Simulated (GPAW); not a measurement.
# Core-hole calculation of the N K edge in Ta2N (P-3m1)

Aim: the dependence of the N K near-edge features of Ta2N (P-3m1) on volume.

Calculated with GPAW 26.7.0; X-ray absorption from dipole matrix elements to empty bands, plane-wave PAW LDA, without spin-orbit coupling.

## 1. The starting structure

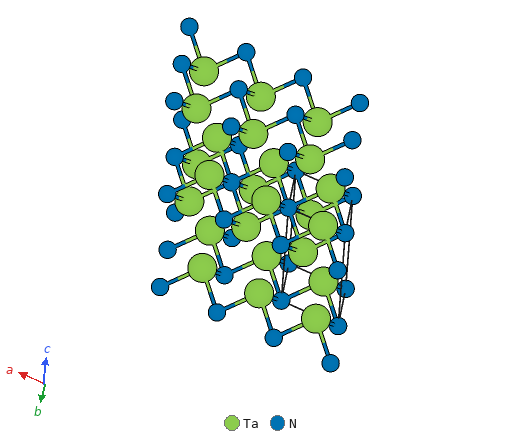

The starting structure, seen from a free direction (tantalum green, nitrogen blue). 3×2×2 cells are drawn. Bonds to atoms that aren't drawn are left out. Some periodic images of atoms are drawn too.

Structure file:

```xyz
3
Lattice="3.1129 0.0000 0.0000 -1.5564 2.6958 0.0000 0.0000 0.0000 4.8698" Properties=species:S:1:pos:R:3 pbc="T T T"
Ta    0.0000    1.7972    1.2404
Ta    1.5564    0.8986    3.6294
N     0.0000    0.0000    0.0000
```

## 2. Ground state of the crystal

A plain self-consistent run shows whether there is a gap, which decides the set-up of the core-hole run.

scf.py reads:

```python
import numpy as np
from ase import Atoms
from ase.parallel import parprint, paropen
from gpaw import GPAW, PW, FermiDirac, Mixer, MixerDif, setup_paths
from gpaw.test import gen
setup_paths.insert(0, '.')
gen('N', name='nch1s', xcname='LDA', corehole=(1, 0, 0), write_xml=True)
from gpaw.mpi import world
world.barrier()

atoms = Atoms('Ta2N',
    cell=[[3.11286151, 0, 0],
     [-1.55643075, 2.69581714, 0],
     [0, 0, 4.869841]],
    scaled_positions=[[0.33333333, 0.66666667, 0.254711],
     [0.66666667, 0.33333333, 0.745289],
     [0, 0, 0]],
    pbc=True)
atoms.calc = calc = GPAW(legacy_gpaw=True, mode=PW(500), xc='LDA', setups={2: 'nch1s'},
    kpts={'size': (9, 9, 5), 'gamma': True}, occupations=FermiDirac(0.05),
    charge=0, mixer=Mixer(0.1, 5, 50), maxiter=150,
    convergence={'density': 0.0001}, txt='scf.txt')
energy = atoms.get_potential_energy() + calc.get_reference_energy()
ef = calc.get_fermi_level()
out = dict(energy=energy, fermi=ef, forces=atoms.get_forces().tolist())
parprint(f'all-electron energy {energy:.4f} eV, Fermi level {ef:.4f} eV')
ev = np.array([[calc.get_eigenvalues(k, s) for k in range(len(calc.get_ibz_k_points()))] for s in range(calc.get_number_of_spins())])
out['homo'], out['lumo'], out['counts'] = ev[ev < ef].max(), ev[ev > ef].min(), sorted(set((ev < ef).sum((0, 2)).tolist()))
out['filled'] = (ev[:, 0] < ef).sum(1).tolist()
import json
with paropen('out.json', 'w') as f:
    json.dump(out, f)
```

Launch:

```sh
$ OMP_NUM_THREADS=1 mpirun -n 2 gpaw python scf.py
```

Numbers of over 12 decimals in the logs are rounded to 6 here.

What it wrote:

```text
Input parameters:
  convergence: {density: 0.0001}
  kpts: {gamma: True,
         size: (9, 9, 5)}
  maxiter: 150
  mixer: {backend: pulay,
          beta: 0.1,
          method: separate,
          nmaxold: 5,
          weight: 50}
  mode: {ecut: 500.0,
         name: pw}
  occupations: {fixmagmom: False,
                name: fermi-dirac,
                width: 0.05}
  setups: {2: nch1s}

Initialize ...

[... PAW data sets ...]

Reference energy: -849315.513607  # eV

Spin-paired calculation

[... convergence settings ...]
Symmetries present (total): 2
  [... symmetry matrices ...]

405 k-points: 9 x 9 x 5 Monkhorst-Pack grid
203 k-points in the irreducible part of the Brillouin zone
       k-points in crystal coordinates                weights
   0:     0.00000000    0.00000000    0.00000000          1/405
   1:     0.00000000    0.00000000    0.20000000          2/405
   2:     0.00000000    0.00000000    0.40000000          2/405
   3:     0.00000000    0.11111111   -0.40000000          2/405
   4:     0.00000000    0.11111111   -0.20000000          2/405
   5:     0.00000000    0.11111111    0.00000000          2/405
   6:     0.00000000    0.11111111    0.20000000          2/405
   7:     0.00000000    0.11111111    0.40000000          2/405
   8:     0.00000000    0.22222222   -0.40000000          2/405
   9:     0.00000000    0.22222222   -0.20000000          2/405
          ...
 202:     0.44444444    0.44444444    0.40000000          2/405

Wave functions: Plane wave expansion
  Cutoff energy: 500.000 eV
  Number of coefficients (min, max): 1023, 1085
  Pulay-stress correction: 0.000000 eV/Ang^3 (de/decut=0.000000)
  Using FFTW library
  Wavefunction extrapolation:
    Improved wavefunction reuse through dual PAW basis

Occupation numbers: Fermi-Dirac:
  width: 0.0500  # eV

Eigensolver
   Davidson(niter=2)

Densities:
  Coarse grid: 18*18*27 grid
  Fine grid: 36*36*54 grid
  Total Charge: 0.000000

Density mixing:
  Method: separate
  Backend: pulay
  Linear mixing parameter: 0.1
  old densities: 5
  Width of damping distribution: 1.1
  Damping of long wavelength oscillations: 50

[... Hamiltonian set-up ...]
Number of atoms: 3
Number of atomic orbitals: 30
Number of bands in calculation: 23
Number of valence electrons: 31
Bands to converge: occupied

... initialized

Initializing position-dependent things.

Density initialized from atomic densities
Creating initial wave functions:
  23 bands from LCAO basis set

            Ta

         Ta

       N

Atomic positions and initial magnetic moments

Positions:
   0 Ta    -0.000000    1.797211    1.240402    ( 0.0000,  0.0000,  0.0000)
   1 Ta     1.556431    0.898606    3.629439    ( 0.0000,  0.0000,  0.0000)
   2 N      0.000000    0.000000    0.000000    ( 0.0000,  0.0000,  0.0000)

Unit cell:
           periodic     x           y           z      points  spacing
  1. axis:    yes    3.112862    0.000000    0.000000    18     0.1498
  2. axis:    yes   -1.556431    2.695817    0.000000    18     0.1498
  3. axis:    yes    0.000000    0.000000    4.869841    27     0.1804

  Lengths:   3.112862   3.112862   4.869841
  Angles:   90.000000  90.000000 120.000000

Effective grid spacing dv^(1/3) = 0.1672

iter:   1   -34.682639
iter:   2   -33.969980   -1.03  -1.13
iter:   3   -33.373938   -1.13  -1.23
iter:   4   -33.328049   -2.02  -1.50
iter:   5   -33.293895   -1.61  -1.59
iter:   6   -33.310069   -2.04  -2.04
iter:   7   -33.290726   -2.81  -2.33
iter:   8   -33.304169   -2.75  -2.66
iter:   9   -33.288335   -2.61  -2.38
iter:  10   -33.288001   -3.98  -3.12
iter:  11   -33.287960c  -5.17  -3.56
iter:  12   -33.287959c  -5.34  -3.72
iter:  13   -33.287959c  -5.66  -3.76
iter:  14   -33.287961c  -6.13  -4.16c
iter:  15   -33.287957c  -6.99  -4.13c
iter:  16   -33.287957c  -7.63c -4.35c

Converged after 16 iterations.

Dipole moment: (0.000000, -0.000000, -0.000000) |e|*Ang

Energy contributions relative to reference atoms: (reference = -849315.513607)

Kinetic:        +13.173798
Potential:      -16.109283
External:        +0.000000
XC:             -29.754278
Entropy (-ST):   -0.013977
Local:           -0.591206
SIC:             +0.000000
--------------------------
Free energy:    -33.294945
Extrapolated:   -33.287957

Showing only first 2 kpts
 Kpt  Band  Eigenvalues  Occupancy
  0    13     12.34186    2.00000
  0    14     12.74972    1.99075
  0    15     12.74972    1.99075
  0    16     13.25334    0.01802

  1    13     11.73168    2.00000
  1    14     12.36381    2.00000
  1    15     12.36381    2.00000
  1    16     13.65088    0.00001

Fermi level: 13.01832

No gap
No difference between direct/indirect transitions

Forces in eV/Ang:
  0 Ta    0.00001   -0.00001   -0.44945
  1 Ta   -0.00001    0.00001    0.44945
  2 N     0.00000    0.00000    0.00000
Scalar-relativistic atomic LDA calculation for N (Nitrogen, Z=7)
Core hole in 1s state (1s occupation: 2.0)
300 radial gridpoints.
|------------------------------------------------|
|------------------------------------------------|
[... the atom generator's iteration count ...]

Energy contributions:
-------------------------
Kinetic:      +53.816217
XC:            -6.142385
Potential:   -101.727472
-------------------------
Total:        -54.053639

state      eigenvalue         ekin         rmax
-----------------------------------------------
1s^2.0 :   -14.019608    21.782698        0.149
2s^2.0 :    -0.676924     2.368146        1.016
2p^3.0 :    -0.265967     1.838177        0.965
-----------------------------------------------
(units: Bohr and Hartree)

Generating PAW setup
Kinetic energy of the core from tauc = 43.592016
Cutoffs:
rc(s)=1.140
rc(p)=1.000
rc(d)=1.090
rc(vbar)=1.120
rc(comp)=1.090
rc(nct)=1.140

Kinetic energy of the core states: 43.565395
Charge: 0.0
Core electrons: 2.0
Valence electrons: 5.0
Pseudo-core charge: 0.013034
Shape function alpha=8.417
Pseudo-electron charge 5.012684
state    eigenvalue         norm
--------------------------------
2s(2) :    -0.676924     1.071713
*s    :     0.323076
2p(3) :    -0.265967     0.952074
*p    :     0.734033
*d    :     0.000000
--------------------------------

Diagonalizing with gridspacing h=0.050

state   all-electron     PAW
-------------------------------
2s:      -0.676924    -0.677975
2p:      -0.265967    -0.268121
*d:                    0.048644
*f:                    0.076426
-------------------------------
all-electron energy -849348.8016 eV, Fermi level 13.0183 eV
```

The job ended after 74 s (2 MPI ranks of Arm Neoverse V1, shared host; peak memory 0.24 GiB).

The mesh shows no gap, so the system is treated as a metal and the core electron is put at the Fermi level (neutral cell).

## 3. Reference energy of the supercell

The photon energy needs a difference of total energies, so the cell and mesh of the coming hole run are first run without a hole.

scf.py, as its differences from that of step 2:

```diff
@@ -10,12 +10,21 @@
 
-atoms = Atoms('Ta2N',
-    cell=[[3.11286151, 0, 0],
-     [-1.55643075, 2.69581714, 0],
-     [0, 0, 4.869841]],
-    scaled_positions=[[0.33333333, 0.66666667, 0.254711],
-     [0.66666667, 0.33333333, 0.745289],
-     [0, 0, 0]],
+atoms = Atoms('Ta8N4',
+    cell=[[-3.11286151, 0, -4.869841],
+     [3.11286151, 0, -4.869841],
+     [3.11286151, -5.39163429, 0]],
+    scaled_positions=[[0.70597783, 0.03931117, 0.66666667],
+     [0.70597783, 0.03931117, 0.16666667],
+     [0.20597783, 0.53931117, 0.66666667],
+     [0.20597783, 0.53931117, 0.16666667],
+     [0.29402217, 0.96068883, 0.83333333],
+     [0.29402217, 0.96068883, 0.33333333],
+     [0.79402217, 0.46068883, 0.83333333],
+     [0.79402217, 0.46068883, 0.33333333],
+     [0, 0, 0],
+     [0, 0, 0.5],
+     [0.5, 0.5, 0],
+     [0.5, 0.5, 0.5]],
     pbc=True)
-atoms.calc = calc = GPAW(legacy_gpaw=True, mode=PW(500), xc='LDA', setups={2: 'nch1s'},
-    kpts={'size': (9, 9, 5), 'gamma': True}, occupations=FermiDirac(0.05),
+atoms.calc = calc = GPAW(legacy_gpaw=True, mode=PW(500), xc='LDA', setups={8: 'nch1s'},
+    kpts={'size': (4, 4, 4), 'gamma': True}, occupations=FermiDirac(0.1),
     charge=0, mixer=Mixer(0.1, 5, 50), maxiter=150,
```

What it wrote:

```text
Input parameters:
  convergence: {density: 0.0001}
  kpts: {gamma: True,
         size: (4, 4, 4)}
  maxiter: 150
  mixer: {backend: pulay,
          beta: 0.1,
          method: separate,
          nmaxold: 5,
          weight: 50}
  mode: {ecut: 500.0,
         name: pw}
  occupations: {fixmagmom: False,
                name: fermi-dirac,
                width: 0.1}
  setups: {8: nch1s}

Initialize ...

[...]
<dir> UserWarning: Initial realspace grid (30,30,35) inconsistent with symmetries.
  warnings.warn(
<dir> UserWarning: Using symmetrized grid: (35,35,35).

  warnings.warn('Using symmetrized grid: ({},{},{}).\n'.format(*N_c))
<dir> UserWarning: Initial realspace grid (30,30,35) inconsistent with symmetries.
  warnings.warn(
<dir> UserWarning: Using symmetrized grid: (35,35,35).

  warnings.warn('Using symmetrized grid: ({},{},{}).\n'.format(*N_c))
all-electron energy -3397395.1877 eV, Fermi level 13.0140 eV
[key lines of the parts left out:]
Converged after 26 iterations.
Dipole moment: (-0.000000, 0.000000, 0.000000) |e|*Ang
Free energy:   -133.226618
Fermi level: 13.01403
```

Wall time 4.5 min (2 MPI ranks); peak memory 0.41 GiB; 9.1 min of CPU time.

Reference energy: -3397395.188 eV with the cores included.

(Part 1 of 3 ends here.)

[Banner, clock and machine lines of the logs are left out without a mark of their own.]

[Logs are printed without paths, hosts, clocks, repeated set-up lines and the standing remarks that a program may print on its own settings, such as how far it seeks lower states.]

[Hosts, paths, dates, database ids (printed as entryN), source tags and the programs' standing remarks are cut or masked in the printed files.]

[Lists of maxima count a maximum above −3 eV only where it reaches 4 % of the highest in the window and stands out from its surroundings by 2 % of it (1.5 % where it reaches 55 %); shoulders and weaker maxima are passed over, and of the rest the first, up to two pre-edge ones and the few strongest are named.]
